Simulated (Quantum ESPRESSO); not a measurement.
# LiBr (Fm-3m): zone-centre phonons, part 2 of 2

Which modes does LiBr (Fm-3m) have at the zone centre?

Quantum ESPRESSO 7.5; DFT LDA, scalar-relativistic, plane waves, PseudoDojo norm-conserving pseudopotentials.

So far. Step 2 (A first look): A gap of 4.6 eV opens on this mesh, so the crystal is taken as an insulator; the start stands at -2.8 GPa. Step 4 (Self-consistent run for the response): The cell stands at -0.01 GPa, close enough for phonons. The relaxed cell has a = 5.310 Å (conventional setting).

**5. Linear response at Γ**

At q = 0 one unit cell holds all displacements; symmetry groups them into irreducible representations that are solved one by one. The response to a field gives ε∞ and the Born charges, which polar modes need.

The input, ph.in:

```
phonons
&INPUTPH
  prefix = 'x'
  outdir = './tmp'
  fildyn = 'g.dyn'
  tr2_ph = 1.0d-18
  epsil  = .true.
/
0.000000000000 0.000000000000 0.000000000000
```

Command:

```
$ OMP_NUM_THREADS=1 mpirun -n 4 ph.x -nk 4 -in ph.in > ph.out
```

Log:

```text
[banners, grids, parts of the stress and lines that vanish by symmetry left out]
[banner, memory and clock lines left out]
Program PHONON v.7.5

     ./tmp/x.save/

     IMPORTANT: XC functional enforced from input :
     Exchange-correlation= PW
                           (   1   4   0   0   0   0   0)
     Any further DFT definition will be discarded
     Please, verify this is what you really want

     G-vector sticks info

     Reading collected, re-writing distributed wavefunctions in ./tmp/

     Number and degeneracy of irreps per q-point
       N         xq(1)         xq(2)         xq(3)   N irreps
       1   0.000000000   0.000000000   0.000000000       2
        3   3

     Calculation of q =    0.0000000   0.0000000   0.0000000

     phonons

     bravais-lattice index     =            0
     lattice parameter (alat)  =       7.0955  a.u.
     unit-cell volume          =     252.6052 (a.u.)^3
     number of atoms/cell      =            2
     number of atomic types    =            2
     kinetic-energy cut-off    =      74.0000  Ry
     charge density cut-off    =     296.0000  Ry
     convergence threshold     =      1.0E-18
     beta                      =       0.7000
     number of iterations used =            4
     Exchange-correlation= PW
                           (   1   4   0   0   0   0   0)

     celldm(1)=    7.09555  celldm(2)=    0.00000  celldm(3)=    0.00000
     celldm(4)=    0.00000  celldm(5)=    0.00000  celldm(6)=    0.00000

     crystal axes: (cart. coord. in units of alat)
               a(1) = (  0.0000  0.7071  0.7071 )
               a(2) = (  0.7071  0.0000  0.7071 )
               a(3) = (  0.7071  0.7071  0.0000 )

     reciprocal axes: (cart. coord. in units 2 pi/alat)
               b(1) = ( -0.7071  0.7071  0.7071 )
               b(2) = (  0.7071 -0.7071  0.7071 )
               b(3) = (  0.7071  0.7071 -0.7071 )

     Atoms inside the unit cell:

     Cartesian axes

     site n.  atom      mass           positions (alat units)
        1  Li      6.9400   tau(    1) = (    0.00000    0.00000    0.00000  )
        2  Br     79.9040   tau(    2) = (    0.70711    0.70711    0.70711  )

     Computing dynamical matrix for
                    q = (   0.0000000   0.0000000   0.0000000 )

     49 Sym.Ops. (with q -> -q+G )

     G cutoff =  377.4883  (  21595 G-vectors)     FFT grid: ( 40, 40, 40)
     number of k points=    16
                       cart. coord. in units 2pi/alat
        k(    1) = (   0.0000000   0.0000000   0.0000000), wk =   0.0092593
        k(    2) = (   0.1178511   0.1178511  -0.1178511), wk =   0.0740741
        k(    3) = (   0.2357023   0.2357023  -0.2357023), wk =   0.0740741
        [... further k-points left out ...]

     PseudoPot. # 1 for Li read from file:
     ./pseudo/Li.upf
     Pseudo is Norm-conserving, Zval =  3.0
     Using radial grid of 1944 points,  4 beta functions with:
                l(1) =   0
                l(2) =   0
                l(3) =   1
                l(4) =   1

     PseudoPot. # 2 for Br read from file:
     ./pseudo/Br.upf
     Pseudo is Norm-conserving + core correction, Zval =  7.0
     Using radial grid of 1084 points,  6 beta functions with:
                l(1) =   0
                l(2) =   0
                l(3) =   1
                l(4) =   1
                l(5) =   2
                l(6) =   2

     Mode symmetry, O_h (m-3m)  point group:

     Electric field:
     Dielectric constant
     Born effective charges as d Force / d E

     Atomic displacements:
     There are    2 irreducible representations

     Representation     1      3 modes -  To be done

     Representation     2      3 modes -  To be done

     Alpha used in Ewald sum =   2.8000

     Electric Fields Calculation

      iter #   1   av.it.:   6.2
      thresh= 1.000E-02 alpha_mix =  0.700 |ddv_scf|^2 =  1.719E-07

      iter #   2   av.it.:  10.6
      thresh= 4.147E-05 alpha_mix =  0.700 |ddv_scf|^2 =  1.159E-08

      iter #   3   av.it.:  10.6
      thresh= 1.076E-05 alpha_mix =  0.700 |ddv_scf|^2 =  6.670E-11

      iter #   4   av.it.:  11.0
      thresh= 8.167E-07 alpha_mix =  0.700 |ddv_scf|^2 =  6.171E-13

      iter #   5   av.it.:  10.7
      thresh= 7.855E-08 alpha_mix =  0.700 |ddv_scf|^2 =  2.708E-15

      iter #   6   av.it.:  11.2
      thresh= 5.204E-09 alpha_mix =  0.700 |ddv_scf|^2 =  1.943E-17

      iter #   7   av.it.:  11.4
      thresh= 4.408E-10 alpha_mix =  0.700 |ddv_scf|^2 =  4.838E-20

     End of electric fields calculation

          Dielectric constant in cartesian axis

          (       3.731972232      -0.000000000      -0.000000000 )
          (      -0.000000000       3.731972232      -0.000000000 )
          (      -0.000000000      -0.000000000       3.731972232 )

          Effective charges (d Force / dE) in cartesian axis without acoustic sum rule applied (asr)

           atom    1  Li    Mean Z*:        1.21438
      Ex  (        1.21438       -0.00000       -0.00000 )
      Ey  (       -0.00000        1.21438       -0.00000 )
      Ez  (       -0.00000       -0.00000        1.21438 )
           atom    2  Br    Mean Z*:       -1.23061
      Ex  (       -1.23061       -0.00000       -0.00000 )
      Ey  (        0.00000       -1.23061       -0.00000 )
      Ez  (       -0.00000       -0.00000       -1.23061 )

          Effective charges Sum: Mean:       -0.01623
             -0.01623       -0.00000       -0.00000
             -0.00000       -0.01623       -0.00000
             -0.00000       -0.00000       -0.01623

          Effective charges (d Force / dE) in cartesian axis with asr applied:
           atom    1  Li    Mean Z*:        1.22249
      E*x (        1.22249        0.00000        0.00000 )
      E*y (       -0.00000        1.22249        0.00000 )
      E*z (        0.00000        0.00000        1.22249 )
           atom    2  Br    Mean Z*:       -1.22249
      E*x (       -1.22249       -0.00000       -0.00000 )
      E*y (        0.00000       -1.22249       -0.00000 )
      E*z (       -0.00000       -0.00000       -1.22249 )

     Representation #   1 modes #   1   2   3

     Self-consistent Calculation

      iter #   1   av.it.:   6.4
      thresh= 1.000E-02 alpha_mix =  0.700 |ddv_scf|^2 =  1.390E-07

      iter #   2   av.it.:  11.4
      thresh= 3.728E-05 alpha_mix =  0.700 |ddv_scf|^2 =  7.129E-09

      iter #   3   av.it.:  11.3
      thresh= 8.443E-06 alpha_mix =  0.700 |ddv_scf|^2 =  1.801E-10

      iter #   4   av.it.:  11.1
      thresh= 1.342E-06 alpha_mix =  0.700 |ddv_scf|^2 =  2.828E-13

      iter #   5   av.it.:  11.5
      thresh= 5.318E-08 alpha_mix =  0.700 |ddv_scf|^2 =  1.493E-15

      iter #   6   av.it.:  11.1
      thresh= 3.864E-09 alpha_mix =  0.700 |ddv_scf|^2 =  1.872E-17

      iter #   7   av.it.:  11.5
      thresh= 4.326E-10 alpha_mix =  0.700 |ddv_scf|^2 =  5.601E-20

     End of self-consistent calculation

     Convergence has been achieved

     Representation #   2 modes #   4   5   6

     Self-consistent Calculation

      iter #   1   av.it.:   5.7
      thresh= 1.000E-02 alpha_mix =  0.700 |ddv_scf|^2 =  8.640E-08

      iter #   2   av.it.:  11.3
      thresh= 2.939E-05 alpha_mix =  0.700 |ddv_scf|^2 =  2.502E-09

      iter #   3   av.it.:  11.9
      thresh= 5.002E-06 alpha_mix =  0.700 |ddv_scf|^2 =  1.418E-10

      iter #   4   av.it.:  11.8
      thresh= 1.191E-06 alpha_mix =  0.700 |ddv_scf|^2 =  1.007E-12

      iter #   5   av.it.:  11.9
      thresh= 1.004E-07 alpha_mix =  0.700 |ddv_scf|^2 =  4.415E-15

      iter #   6   av.it.:  11.4
      thresh= 6.645E-09 alpha_mix =  0.700 |ddv_scf|^2 =  8.065E-18

      iter #   7   av.it.:  11.6
      thresh= 2.840E-10 alpha_mix =  0.700 |ddv_scf|^2 =  1.236E-19

     End of self-consistent calculation

     Convergence has been achieved

     Number of q in the star =    1
     List of q in the star:
          1   0.000000000   0.000000000   0.000000000

          Dielectric constant in cartesian axis

          (       3.731972232      -0.000000000      -0.000000000 )
          (      -0.000000000       3.731972232      -0.000000000 )
          (      -0.000000000      -0.000000000       3.731972232 )

          Effective charges (d Force / dE) in cartesian axis without acoustic sum rule applied (asr)

           atom    1  Li    Mean Z*:        1.21438
      Ex  (        1.21438       -0.00000       -0.00000 )
      Ey  (       -0.00000        1.21438       -0.00000 )
      Ez  (       -0.00000       -0.00000        1.21438 )
           atom    2  Br    Mean Z*:       -1.23061
      Ex  (       -1.23061       -0.00000       -0.00000 )
      Ey  (        0.00000       -1.23061       -0.00000 )
      Ez  (       -0.00000       -0.00000       -1.23061 )

          Effective charges Sum: Mean:       -0.01623
             -0.01623       -0.00000       -0.00000
             -0.00000       -0.01623       -0.00000
             -0.00000       -0.00000       -0.01623

          Effective charges (d Force / dE) in cartesian axis with asr applied:
           atom    1  Li    Mean Z*:        1.22249
      E*x (        1.22249        0.00000        0.00000 )
      E*y (       -0.00000        1.22249        0.00000 )
      E*z (        0.00000        0.00000        1.22249 )
           atom    2  Br    Mean Z*:       -1.22249
      E*x (       -1.22249       -0.00000       -0.00000 )
      E*y (        0.00000       -1.22249       -0.00000 )
      E*z (       -0.00000       -0.00000       -1.22249 )

     Diagonalizing the dynamical matrix

     q = (    0.000000000   0.000000000   0.000000000 )

 **************************************************************************
     freq (    1) =       0.016745 [THz] =       0.558537 [cm-1]
     freq (    2) =       0.016745 [THz] =       0.558537 [cm-1]
     freq (    3) =       0.016745 [THz] =       0.558537 [cm-1]
     freq (    4) =       5.874455 [THz] =     195.950742 [cm-1]
     freq (    5) =       5.874455 [THz] =     195.950742 [cm-1]
     freq (    6) =       5.874455 [THz] =     195.950742 [cm-1]
 **************************************************************************

     Mode symmetry, O_h (m-3m)  point group:

     freq (   1-   3) =          0.6  [cm-1]   --> T_1u G_15  G_4- I
     freq (   4-   6) =        196.0  [cm-1]   --> T_1u G_15  G_4- I
```

The job ended after 17 s (4 MPI ranks of Intel Xeon Platinum 8559C (Emerald Rapids), shared host).

Numbers from this step:

- miss of the charge sum rule: 0.01623 e
- largest acoustic frequency at the zone centre before the sum rule: 0.56 cm⁻¹
- highest optical zone-centre mode (no LO-TO term): 195.9 cm⁻¹
- lowest optical zone-centre mode: 195.9 cm⁻¹
- mean high-frequency dielectric constant: 3.732
- largest Born charge in size (third of the trace): 1.231 e

Born charge (rows field, columns displacement), before the sum rule (e), principal values of the symmetric part by kind of site:

| atom | atoms with these values | low | middle | high | mean |
| --- | --- | --- | --- | --- | --- |
| Li1 | 1 | 1.21 | 1.21 | 1.21 | 1.21 |
| Br2 | 1 | -1.23 | -1.23 | -1.23 | -1.23 |

In full for Br2:

```
-1.23  0.00  0.00
 0.00 -1.23  0.00
 0.00  0.00 -1.23
```

High-frequency dielectric tensor:

```
3.73 0.00 0.00
0.00 3.73 0.00
0.00 0.00 3.73
```

The acoustic modes at Γ come out as far as 0.6 cm⁻¹ from zero, where they should vanish, a small numerical error; the Born charges miss their sum rule by 0.016 e, which is good.

**6. Modes with the sum rule**

A rigid shift of the crystal must cost nothing, but grids and finite bases break this; the acoustic sum rule is imposed before the matrix is diagonalised again. With Born charges the intensities follow, and the static dielectric tensor.

The input, dynmat.in:

```
&INPUT
  fildyn = 'g.dyn'
  asr    = 'simple'
  fileig = 'dynmat.eig'
  lperm  = .true.
/
```

Command:

```
$ dynmat.x -in dynmat.in > dynmat.out
```

Log:

```text
[banner, memory and clock lines left out]
Program DYNMAT v.7.5

     Reading Dynamical Matrix from file g.dyn
     ...Force constants read
     ...epsilon and Z* read
     A direction for q was not specified:TO-LO splitting will be absent

     Polarizability (A^3 units)
     multiply by 0.523380 for Clausius-Mossotti correction
         8.137897   -0.000000   -0.000000
        -0.000000    8.137897   -0.000000
        -0.000000   -0.000000    8.137897

     IR activities are in (D/A)^2/amu units

# mode   [cm-1]    [THz]      IR
    1     -0.00   -0.0000    0.0000
    2     -0.00   -0.0000    0.0000
    3      0.00    0.0000    0.0000
    4    195.94    5.8741    5.3997
    5    195.94    5.8741    5.3997
    6    195.94    5.8741    5.3997

Electronic dielectric permittivity tensor (relative, adimensional)
         3.731972   -0.000000   -0.000000
        -0.000000    3.731972   -0.000000
        -0.000000   -0.000000    3.731972

 ... with zone-center polar mode contributions
        11.745653    0.000000    0.000000
         0.000000   11.745653   -0.000000
         0.000000   -0.000000   11.745653
```

Elapsed: 0.61 s, on 1 thread.

This step gave:

- mean static dielectric constant: 11.75

Unit eigenvectors of the mass-weighted matrix after the sum rule; no LO-TO term. Modes at Γ, with each element's share of the kinetic energy:

| mode | frequency (cm⁻¹) | symmetry | Li % | Br % |
| --- | --- | --- | --- | --- |
| 1 | 0.0 | acoustic | 8 | 92 |
| 2 | 0.0 | acoustic | 8 | 92 |
| 3 | 0.0 | acoustic | 8 | 92 |
| 4 | 195.9 | T1u | 92 | 8 |
| 5 | 195.9 | T1u | 92 | 8 |
| 6 | 195.9 | T1u | 92 | 8 |

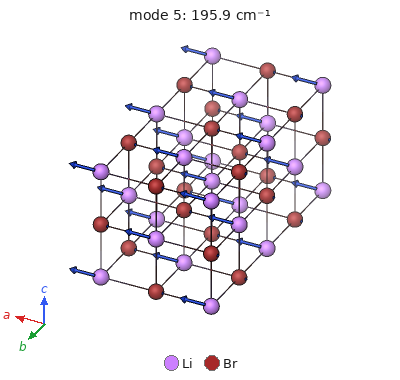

Displacement patterns of mode 5 at Γ; arrows are exaggerated. 1×2×1 conventional cells are drawn. Some periodic images of atoms are drawn too.

Degenerate modes summed, no LO-TO term. Lines of the infrared spectrum (strongest = 100):

| position (cm⁻¹) | lines merged | label | IR intensity, relative |
| --- | --- | --- | --- |
| 196 | 3 | T1u | 100 |

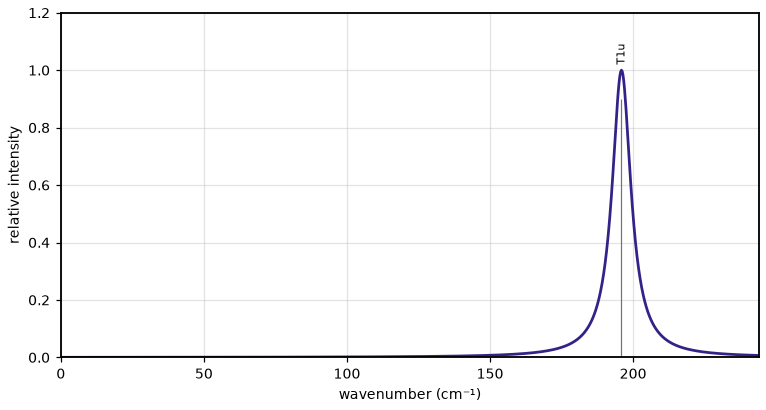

The infrared spectrum, broadened with Lorentzians of width 8 cm⁻¹; bars mark the lines.

Static dielectric tensor (ions relaxed, fixed cell):

```
11.75  0.00  0.00
 0.00 11.75  0.00
 0.00  0.00 11.75
```

The rule moves no optical mode by more than 0.1 cm⁻¹.

**7. The LO-TO splitting (1 0 0)**

A longitudinal polar mode sets up a macroscopic field that stiffens it; the term hangs on the direction from which q goes to zero.

The input, dynmat.in:

```
&INPUT
  fildyn = 'g.dyn'
  asr    = 'simple'
  fileig = 'dynmat.eig'
  q(1)   = 1.0
  q(2)   = 0.0
  q(3)   = 0.0
/
```

Command:

```
$ dynmat.x -in dynmat.in > dynmat.out
```

Log:

```text
[banner, memory and clock lines left out]
Program DYNMAT v.7.5

     Reading Dynamical Matrix from file g.dyn
     ...Force constants read
     ...epsilon and Z* read

     Polarizability (A^3 units)
     multiply by 0.523380 for Clausius-Mossotti correction
         8.137897   -0.000000   -0.000000
        -0.000000    8.137897   -0.000000
        -0.000000   -0.000000    8.137897

     IR activities are in (D/A)^2/amu units

# mode   [cm-1]    [THz]      IR
    1     -0.00   -0.0000    0.0000
    2      0.00    0.0000    0.0000
    3      0.00    0.0000    0.0000
    4    195.94    5.8741    5.3997
    5    195.94    5.8741    5.3997
    6    347.61   10.4211    5.3997
```

It took 0.59 s on 1 thread.

Read from the output:

* highest mode moved by the LO-TO term: 347.6 cm⁻¹

Zone-centre frequencies as printed; negative means imaginary. Modes:

| mode | frequency (cm⁻¹) |
| --- | --- |
| 1 | 0 |
| 2 | 0 |
| 3 | 0 |
| 4 | 195.9 |
| 5 | 195.9 |
| 6 | 347.6 |

The field moves one mode, from 196 to 348 cm⁻¹; the others stay.

**8. What came out**

- space group after relaxation: Fm-3m
- volume per atom: 18.7 Å³
- gap on the k-mesh: 5.15 eV
- highest optical zone-centre mode (no LO-TO term): 195.9 cm⁻¹
- highest mode moved by the LO-TO term: 347.6 cm⁻¹
- mean high-frequency dielectric constant: 3.73
- largest Born charge in size (third of the trace): 1.23 e
- mean static dielectric constant: 11.7
- imaginary optical modes at the zone centre (no q mesh in this session): none

In words: At the LDA level the optical modes of LiBr (Fm-3m) at the zone centre (no LO-TO term) lie at 196 cm⁻¹. Along the directions run, the highest mode that the macroscopic field moves lies at 348 cm⁻¹. Lattice motion raises the mean dielectric constant from 3.732 to 11.75. The Born charge of Br is -1.231 e against a formal charge of -1, somewhat above it. The Lyddane-Sachs-Teller relation holds: (ωLO/ωTO)² is 3.15 and ε₀/ε∞ is 3.15. Left out of this account: PBE with PseudoDojo NC, since it is gradient-corrected and no frozen-mode check or second program bears its response out; PBEsol with PseudoDojo NC, since it is gradient-corrected and no frozen-mode check or second program bears its response out. What is said of the levels holds for those shown. These are harmonic frequencies at zero temperature: anharmonic shifts and linewidths and thermal expansion are left out.

[Host names and launcher messages were left out of these logs when they were recorded.]

[Logs are printed without paths, hosts, clocks, repeated set-up lines and the standing remarks that a program may print on its own settings, such as how far it seeks lower states.]

[Hosts, paths, dates, database ids (printed as entryN), source tags and the programs' standing remarks are cut or masked in the printed files.]
